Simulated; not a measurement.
# Mo: vibrational heat capacity

Mo (space group Im3̄m, No. 229); a = 3.130 Å. The phonons behind the curve were computed with PBEsol by linear response on a 4 × 4 × 4 mesh of wavevectors (a plane-wave cutoff of 420 eV and 24 × 24 × 24 k-points), at the computed lattice constants.

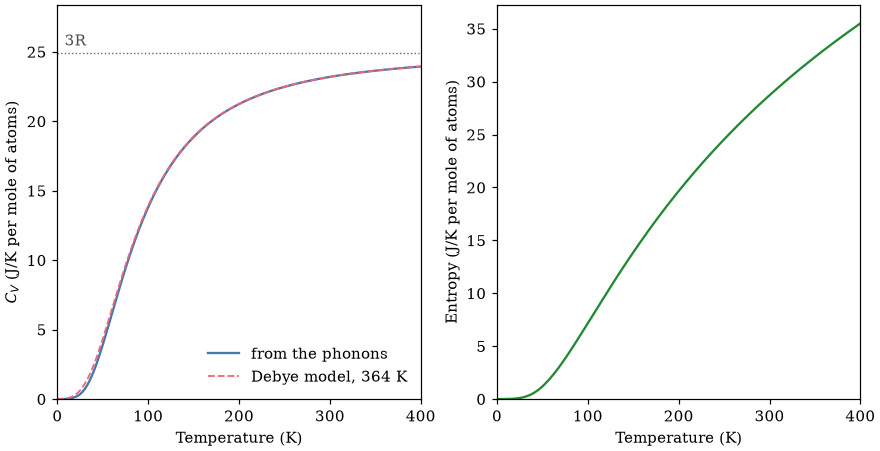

At 300 K the heat capacity is 23.2 J/K per mole of atoms, 93 % of the classical 3R = 24.9. Half of 3R is reached at 91 K and 90 % at 248 K. The highest phonon frequency is 270 cm⁻¹, which corresponds to 388 K: far below that temperature the stiffest modes are hardly excited. The dashed line is a Debye model with 364 K, taken from the second moment of the spectrum. It departs most near 42 K, where it is 0.5 J/K higher than the sum over the computed modes. The vibrational entropy at 300 K is 28.7 J/K per mole of atoms. The calculation is harmonic and at constant volume, so a measured heat capacity at constant pressure lies somewhat higher at high temperature.

Cost of the run (DFPT phonons, PBEsol, Mo, 1 atom, k-mesh 24×24×24, cutoff 420 eV, q-mesh 4×4×4): 4.6 min of wall time on 4 threads of Arm Neoverse V1, shared host.
